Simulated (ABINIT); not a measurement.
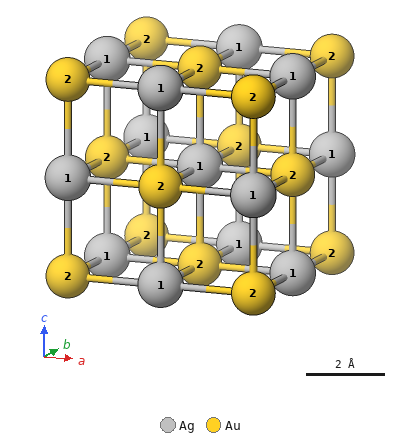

Fig. 1: The structure (ball-and-stick view of the cell 4 times as large as that of the calculation, set on its symmetry axes, seen slightly off an axis; atoms are numbered from 1 in the order of the input). An atom can appear more than once, as a periodic image.

**AgAu: positron calculation (part 1 of 2)**

- system: AgAu (2 atoms in the cell)
- method: Kohn-Sham DFT of a periodic cell, LDA, JTH PAW LDA v2.0, no spin polarisation (ABINIT 10.8.3)

The structure was made by swapping elements on the sites of another compound; it need not be a known phase.

**The input**
```
# Datasets
ndtset 2

# Pseudopotentials
pp_dirpath "./"
pseudos "Ag.LDA_PW-JTH.xml, Au.LDA_PW-JTH.xml"

# Structure
acell 3*1.0 Angstrom
rprim
     0.0000000000     2.5837771300     2.5837771300
     2.5837771300     0.0000000000     2.5837771300
     2.5837771300     2.5837771300     0.0000000000
ntypat 2
znucl 47 79
natom 2
typat 1 2
xred
            1/2            1/2            1/2
            0.0            0.0            0.0

# Plane-wave basis
ecut 20.0
pawecutdg 40.0

# Exchange and correlation
ixc 7

# SCF cycle
nstep 80

# Output
iomode 3
prteig 0
prtebands 0
prtwf 0

# Dataset 1: electrons
kptopt1 1
ngkpt1 6 6 6
nshiftk1 1
shiftk1 0.0 0.0 0.0
nband1 15
occopt1 7
tsmear1 0.00734986
tolvrs1 1.0e-10
prtden1 1

# Dataset 2: positron in the electrons' density
positron2 1
ixcpositron2 1
getden2 1
kptopt2 0
nkpt2 1
kpt2 0.0 0.0 0.0
nband2 1
occopt2 2
occ2 1.0
posocc2 1.0
toldfe2 1.0e-7
nline2 10
nnsclo2 2
optforces2 0
optstress2 0
prtden2 0
```

Command:
```bash
abinit run.abi > log 2>&1
```

**Output**
```
.Version 10.8.3 of ABINIT
 DATASET    1 : space group Fm -3 m (#225); Bravais cF (face-center cubic)
================================================================================
 Values of the parameters that define the memory need for DATASET  1.
     intxc =       0    ionmov =       0      iscf =      17    lmnmax =      18
     lnmax =       6     mgfft =      30  mpssoang =       3    mqgrid =    3001
     natom =       2  nloc_mem =       2    nspden =       1   nspinor =       1
    nsppol =       1      nsym =      48    n1xccc =       1    ntypat =       2
    occopt =       7   xclevel =       1
       mpw =        1018          nfft =       27000          nkpt =          16
 PAW method is used; the additional fine FFT grid is defined by:
   mgfftf=        40    nfftf =     64000
================================================================================
================================================================================

 DATASET    2 : space group Fm -3 m (#225); Bravais cF (face-center cubic)
================================================================================
 Values of the parameters that define the memory need for DATASET  2.
     intxc =       0    ionmov =       0      iscf =      17    lmnmax =      18
     lnmax =       6     mgfft =      30  mpssoang =       3    mqgrid =    3001
     natom =       2  nloc_mem =       2    nspden =       1   nspinor =       1
    nsppol =       1      nsym =      48    n1xccc =       1    ntypat =       2
    occopt =       2   xclevel =       1
       mpw =         483          nfft =       27000          nkpt =           1
 PAW method is used; the additional fine FFT grid is defined by:
   mgfftf=        40    nfftf =     64000
================================================================================
================================================================================

--------------------------------------------------------------------------------
------------- Echo of variables that govern the present computation ------------
--------------------------------------------------------------------------------
 -outvars: echo values of preprocessed input variables --------
            acell      1.8897261259E+00  1.8897261259E+00  1.8897261259E+00 Bohr
              amu      1.07868200E+02  1.96966540E+02
             ecut      2.00000000E+01 Hartree
           getden1          0
           getden2          1
              ixc           7
           jdtset        1    2
           kptopt1          1
           kptopt2          0
         kptrlatt        6    0    0      0    6    0      0    0    6
          kptrlen1     4.14304991E+01
          kptrlen2     3.00000000E+01
            natom           2
            nband1         15
            nband2          1
           ndtset           2
            ngfft          30      30      30
          ngfftdg          40      40      40
             nkpt1         16
             nkpt2          1
            nline1          4
            nline2         10
           nnsclo1          0
           nnsclo2          2
            nstep          80
             nsym          48
           ntypat           2
           occopt1          7
           occopt2          2
        optforces1          2
        optforces2          0
        optstress1          1
        optstress2          0
        pawecutdg      4.00000000E+01 Hartree
         positron1          0
         positron2          1
           prtden1          1
           prtden2          0
        prtebands           0
           prteig           0
            prtwf           0
            rprim      0.0000000000E+00  2.5837771300E+00  2.5837771300E+00
                       2.5837771300E+00  0.0000000000E+00  2.5837771300E+00
                       2.5837771300E+00  2.5837771300E+00  0.0000000000E+00
           shiftk1     0.00000000E+00  0.00000000E+00  0.00000000E+00
           shiftk2     5.00000000E-01  5.00000000E-01  5.00000000E-01
          spgroup         225
           toldfe1     0.00000000E+00 Hartree
           toldfe2     1.00000000E-07 Hartree
           tolvrs1     1.00000000E-10
           tolvrs2     0.00000000E+00
           tsmear1     7.34986000E-03 Hartree
           tsmear2     1.00000000E-02 Hartree
            typat      1  2
           useylm           1
           xangst      2.5837771300E+00  2.5837771300E+00  2.5837771300E+00
                       0.0000000000E+00  0.0000000000E+00  0.0000000000E+00
            xcart      4.8826311461E+00  4.8826311461E+00  4.8826311461E+00
                       0.0000000000E+00  0.0000000000E+00  0.0000000000E+00
             xred      5.0000000000E-01  5.0000000000E-01  5.0000000000E-01
                       0.0000000000E+00  0.0000000000E+00  0.0000000000E+00
            znucl       47.00000   79.00000

================================================================================

 chkinp: Checking input parameters for consistency, jdtset=   1.

 chkinp: Checking input parameters for consistency, jdtset=   2.

================================================================================
== DATASET  1 ==================================================================

--- !DatasetInfo
iteration_state: {dtset: 1, }
dimensions: {natom: 2, nkpt: 16, mband: 15, nsppol: 1, nspinor: 1, nspden: 1, mpw: 1018, }
cutoff_energies: {ecut:  20.0, pawecutdg:  40.0, }
electrons: {nelect:   2.20000000E+01, charge:   0.00000000E+00, occopt:   7.00000000E+00, tsmear:   7.34986000E-03, }
meta: {optdriver: 0, ionmov: 0, optcell: 0, iscf: 17, paral_kgb: 0, }
...

 Exchange-correlation functional for the present dataset will be:
  LDA: Perdew-Wang 92 LSD fit to Ceperley-Alder data - ixc=7
  J.P.Perdew and Y.Wang, PRB 45, 13244 (1992)

 Real(R)+Recip(G) space primitive vectors, cartesian coordinates (Bohr,Bohr^-1):
 R(1)=  0.0000000  4.8826311  4.8826311  G(1)= -0.1024038  0.1024038  0.1024038
 R(2)=  4.8826311  0.0000000  4.8826311  G(2)=  0.1024038 -0.1024038  0.1024038
 R(3)=  4.8826311  4.8826311  0.0000000  G(3)=  0.1024038  0.1024038 -0.1024038
 Unit cell volume ucvol=  2.3280470E+02 bohr^3
 Angles (23,13,12)=  6.00000000E+01  6.00000000E+01  6.00000000E+01 degrees

 Coarse grid specifications (used for wave-functions):

 getcut: wavevector=  0.0000  0.0000  0.0000  ngfft=  30  30  30
         ecut(hartree)=     20.000   => boxcut(ratio)=   2.16050

 Fine grid specifications (used for densities):

 getcut: wavevector=  0.0000  0.0000  0.0000  ngfft=  40  40  40
         ecut(hartree)=     40.000   => boxcut(ratio)=   2.03468

--- Pseudopotential description ------------------------------------------------
- pspini: atom type   1  psp file is ./Ag.LDA_PW-JTH.xml
 Pseudopotential format is: paw10
 basis_size (lnmax)=  6 (lmn_size= 18), orbitals=   0   0   1   1   2   2
 Spheres core radius: rc_sph= 2.51516130
 Shapefunction is BESSEL type: shapef(r,l)=aa(1,l)*jl(q(1,l)*r)+aa(2,l)*jl(q(2,l)*r)
 Radius for shape functions =  2.20290272
 Compensation charge density is not taken into account in XC energy/potential

- pspini: atom type   2  psp file is ./Au.LDA_PW-JTH.xml
 Pseudopotential format is: paw10
 basis_size (lnmax)=  6 (lmn_size= 18), orbitals=   0   0   1   1   2   2
 Spheres core radius: rc_sph= 2.50869560
 Shapefunction is SIN type: shapef(r)=[sin(pi*r/rshp)/(pi*r/rshp)]**2
 Radius for shape functions =  2.26305713
 Compensation charge density is not taken into account in XC energy/potential

   1.62381381E+03                                ecore*ucvol(ha*bohr**3)
--------------------------------------------------------------------------------

================================================================================

--- !BeginCycle
iteration_state: {dtset: 1, }
solver: {iscf: 17, nstep: 80, nline: 4, wfoptalg: 10, }
tolerances: {tolvrs: 1.00E-10, }
...

     iter   Etot(hartree)      deltaE(h)  residm     nres2
 ETOT  1  -72.518465072344    -7.252E+01 1.825E-01 1.579E+01
 ETOT  2  -72.703882975086    -1.854E-01 2.420E-02 1.343E+01
 ETOT  3  -72.638472223120     6.541E-02 6.474E-03 2.589E+00
 ETOT  4  -72.639044422311    -5.722E-04 3.689E-03 7.114E-02
 ETOT  5  -72.640657903710    -1.613E-03 4.163E-03 1.870E-01
 ETOT  6  -72.640276585260     3.813E-04 1.192E-03 4.845E-02
 ETOT  7  -72.640286581825    -9.997E-06 1.218E-03 9.913E-04
 ETOT  8  -72.640349776259    -6.319E-05 2.210E-04 1.626E-02
 ETOT  9  -72.640334867485     1.491E-05 2.433E-04 7.234E-03
 ETOT 10  -72.640321961262     1.291E-05 4.732E-05 4.582E-04
 ETOT 11  -72.640325595891    -3.635E-06 4.814E-05 6.252E-05
 ETOT 12  -72.640326292536    -6.966E-07 1.927E-05 3.324E-04
 ETOT 13  -72.640325767141     5.254E-07 2.381E-05 1.589E-04
 ETOT 14  -72.640325577427     1.897E-07 1.840E-05 7.745E-05
 ETOT 15  -72.640325496085     8.134E-08 2.227E-05 2.267E-05
 ETOT 16  -72.640325626738    -1.307E-07 1.779E-05 7.018E-05
 ETOT 17  -72.640325452828     1.739E-07 2.047E-05 2.661E-07
 ETOT 18  -72.640325469439    -1.661E-08 2.669E-05 8.585E-08
 ETOT 19  -72.640325473346    -3.907E-09 2.550E-05 1.952E-06
 ETOT 20  -72.640325470395     2.951E-09 4.357E-05 4.975E-07
 ETOT 21  -72.640325469826     5.689E-10 4.205E-05 1.350E-07
 ETOT 22  -72.640325470228    -4.014E-10 7.314E-05 1.795E-07
 ETOT 23  -72.640325470654    -4.261E-10 7.042E-05 3.578E-07
 ETOT 24  -72.640325470181     4.727E-10 1.231E-04 1.630E-07
 ETOT 25  -72.640325469905     2.760E-10 1.140E-04 3.855E-08
 ETOT 26  -72.640325469882     2.257E-11 1.989E-04 1.940E-08
 ETOT 27  -72.640325469967    -8.437E-11 1.681E-04 4.720E-08
 ETOT 28  -72.640325469868     9.905E-11 2.947E-04 5.104E-10
 ETOT 29  -72.640325469891    -2.353E-11 2.062E-04 6.562E-09
 ETOT 30  -72.640325469880     1.137E-11 3.827E-04 1.435E-09
 ETOT 31  -72.640325469881    -1.137E-12 1.885E-04 1.826E-09
 ETOT 32  -72.640325469880     1.464E-12 3.912E-04 1.123E-09
 ETOT 33  -72.640325469878     1.734E-12 1.527E-04 2.271E-11

 At SCF step   33       nres2   =  2.27E-11 < tolvrs=  1.00E-10 =>converged.

 Cartesian components of stress tensor (hartree/bohr^3)
  sigma(1 1)= -5.02625629E-04  sigma(3 2)=  0.00000000E+00
  sigma(2 2)= -5.02625629E-04  sigma(3 1)=  0.00000000E+00
  sigma(3 3)= -5.02625629E-04  sigma(2 1)=  0.00000000E+00

--- !ResultsGS
iteration_state: {dtset: 1, }
comment   : Summary of ground state results
lattice_vectors:
- [  0.0000000,   4.8826311,   4.8826311, ]
- [  4.8826311,   0.0000000,   4.8826311, ]
- [  4.8826311,   4.8826311,   0.0000000, ]
lattice_lengths: [   6.90508,    6.90508,    6.90508, ]
lattice_angles: [ 60.000,  60.000,  60.000, ] # degrees, (23, 13, 12)
lattice_volume:   2.3280470E+02
convergence: {deltae:  1.734E-12, res2:  2.271E-11, residm:  1.527E-04, diffor: null, }
etotal    :  -7.26403255E+01
entropy   :   0.00000000E+00
fermie    :   1.88868619E-01
cartesian_stress_tensor: # hartree/bohr^3
- [ -5.02625629E-04,   0.00000000E+00,   0.00000000E+00, ]
- [  0.00000000E+00,  -5.02625629E-04,   0.00000000E+00, ]
- [  0.00000000E+00,   0.00000000E+00,  -5.02625629E-04, ]
pressure_GPa:   1.4788E+01
xred      :
- [  5.0000E-01,   5.0000E-01,   5.0000E-01, Ag]
- [  0.0000E+00,   0.0000E+00,   0.0000E+00, Au]
cartesian_forces: # hartree/bohr
- [ -0.00000000E+00,  -0.00000000E+00,  -0.00000000E+00, ]
- [ -0.00000000E+00,  -0.00000000E+00,  -0.00000000E+00, ]
force_length_stats: {min:   0.00000000E+00, max:   0.00000000E+00, mean:   0.00000000E+00, }
...

 Integrated electronic density in atomic spheres:
 ------------------------------------------------
 Atom  Sphere_radius  Integrated_density
    1        2.51516         10.02508637
    2        2.50870          9.65573063

================================================================================

 ----iterations are completed or convergence reached----

 Mean square residual over all n,k,spin=   67.014E-08; max=  15.275E-05
 reduced coordinates (array xred) for    2 atoms
       0.500000000000      0.500000000000      0.500000000000
       0.000000000000      0.000000000000      0.000000000000
 rms dE/dt=  0.0000E+00; max dE/dt=  0.0000E+00; dE/dt below (all hartree)
    1       0.000000000000      0.000000000000      0.000000000000
    2       0.000000000000      0.000000000000      0.000000000000
```

The ABINIT run behind this (2 atoms in its input) took 30 s of wall time on one thread of Intel Xeon Platinum 8259CL (Skylake/Cascade Lake). The host was shared, so the time is rough.
